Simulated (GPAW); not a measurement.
BeS (F-43m): how ε∞ follows the gap

The empty bands of BeS (F-43m) are shifted up rigidly by Δ, and ε∞ is computed for each shift.

Cell: a, b, c = 3.429, 3.429, 3.429 Å (primitive vectors), 2 atoms.

Method: GPAW 26.7.0, PBE, RPA, k-mesh 12×12×12, local fields up to 50 eV, Lorentzian half width 0.15 eV.

Launch of the response step: `OMP_NUM_THREADS=1 python df.py`. The series took 2.1 min in all, its band step included, on 1 thread of Intel(R) Xeon(R) Processor @ 2.50GHz (Skylake/Cascade Lake) (shared host).

```
Δ (eV)     ε∞
  0.00      ?
  0.40  4.773
  0.80  4.607
  1.20  4.457
  1.60  4.319
  2.00  4.192
```

With one effective transition at E₀ and fixed dipole strength, ε∞ − 1 = A/(E₀ + Δ), so 1/(ε∞ − 1) is linear in Δ.

Working, on the rows shown:

| x = Δ (eV) | y = 1/(ε∞ − 1) |
| --- | --- |
| 0.4 | 0.265041 |
| 0.8 | 0.277239 |
| 1.2 | 0.289268 |
| 1.6 | 0.301296 |
| 2 | 0.313283 |

Means: x̄ = 1.2, ȳ = 0.28923. Σ(x − x̄)(y − ȳ) = 0.04822, Σ(x − x̄)² = 1.6. Slope = 0.04822 / 1.6 = 0.03014; intercept = ȳ − slope · x̄ = 0.25306. Turned back into ε∞, the line misses the rows shown by at most 0.0011.

Task: Predict the last column of the withheld row from the fit.

Result: At x = 0 the line gives y = 0.25306, that is 4.952. The run gave 4.955, so the extrapolation is off by 0.0034, 0.4 % of the range in the table.

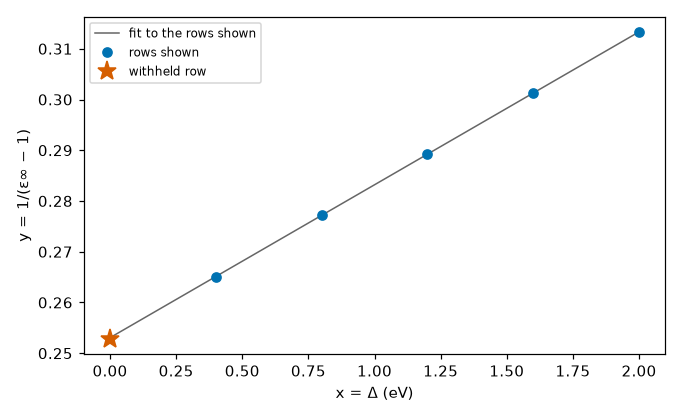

Refitted with all rows, the slope is 0.03021 and the intercept 0.25295. These give E₀ = intercept/slope = 8.4 eV. Over the first step ε∞ falls by 9 % per eV. The cell comes from an older database entry, whose edges can be off by a per cent or so. Excitons are left out; PBE gaps are as a rule too small. The values come from a sum over the points of one k-mesh and carry its error, which grows as the direct gap shrinks. The local-field cutoff holds few shells of reciprocal vectors for this small cell, so ε∞ can read a few per cent high.

[Logs are printed without paths, hosts, clocks, repeated set-up lines and the standing remarks that a program may print on its own settings, such as how far it seeks lower states.]
